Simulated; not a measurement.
# Phonon dispersion of KTaO₃

KTaO₃ (space group Pm3̄m, No. 221), a = 3.950 Å. The plot shows phonons computed with LDA, with spin–orbit coupling from the forces in 3 × 3 × 3 supercells with displaced atoms, at the computed lattice constants. The density of states beside it is slightly smoothed.

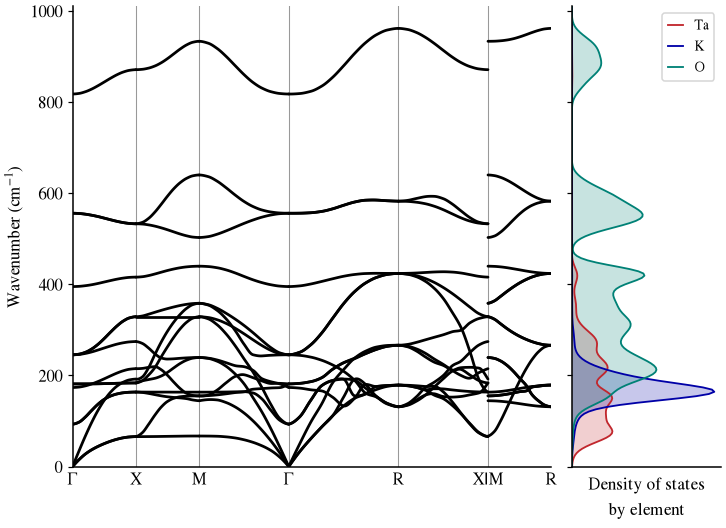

With five atoms in the primitive cell there are 15 branches, three of them acoustic. The top of the dispersion is 962 cm⁻¹, reached at R. A gap from 640 to 818 cm⁻¹ parts the highest branch from the rest. Half of the modes lie below 242 cm⁻¹, and the density of states is highest near 164 cm⁻¹. Along Γ–X, for example, the two lowest branches coincide: they are the transverse acoustic pair, which reaches 65.7 cm⁻¹ at X. With these modes the heat capacity at 300 K is 81 % of the Dulong–Petit value. The zero-point energy comes to 59 meV per atom. Close to Γ the long-range electric field of the longitudinal optical vibrations matters: towards X the highest mode starts at 818 cm⁻¹, while without that field no zone-centre mode would lie above 556 cm⁻¹.

The lowest polar modes of KTaO₃ at the zone centre depend strongly on volume, functional and k-points, so their values here are no measure of the real ones.

Measured cost: 32 min on 1 × NVIDIA GB200 (shared by up to 2 runs) with 18 threads of Arm Neoverse V2, shared host (finite-displacement phonons and thermal conductivity, LDA, spin-orbit, KTaO3, 5 atoms in the unit cell, k-mesh 6×6×6, cutoff 420 eV, supercell 3×3×3, third-order supercell 3×3×3, dense mesh 13×13×13).
